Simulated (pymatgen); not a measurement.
# AgSbO₃: X-ray powder diffraction

AgSbO₃ is cubic, space group Fd3̄m (No. 227). What is shown is a simulation from the crystal structure: Cu Kα radiation (1.5418 Å), from 0° to 80°, kinematic theory, B factors of 1.2 to 1.8 Å². Lines under 0.5 % of the strongest are left out.

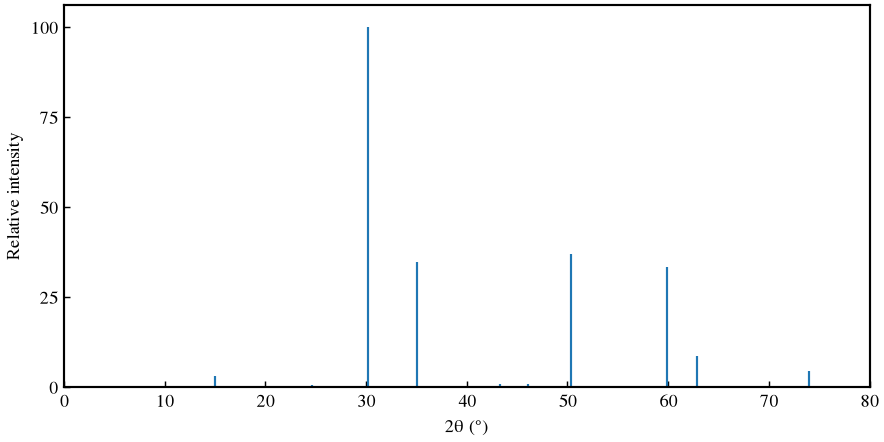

**Which spacing of lattice planes gives the strongest line?** d = λ / (2 sin θ) = 1.5418 / (2 × sin 15.110°) = 2.957 Å; the planes are (222).

**Where would the line at 35.04° stand with Co Kα radiation (1.79026 Å)?** The spacing stays at 2.561 Å, so sin θ = 1.79026 / (2 × 2.561) = 0.3495 and 2θ = 40.9°.

**The line at 35.04° is (400). How long is the edge of the cubic cell?** a = d√16 = 2.561 × 4.000 = 10.24 Å.

**How many lines reach a fifth of the strongest?** Four: at 30.2°, 35.0°, 50.4° and 59.9°.

Run time: 1.9 s on 1 thread of Arm Neoverse V1, shared host (pymatgen, X-ray powder pattern, AgSbO3).
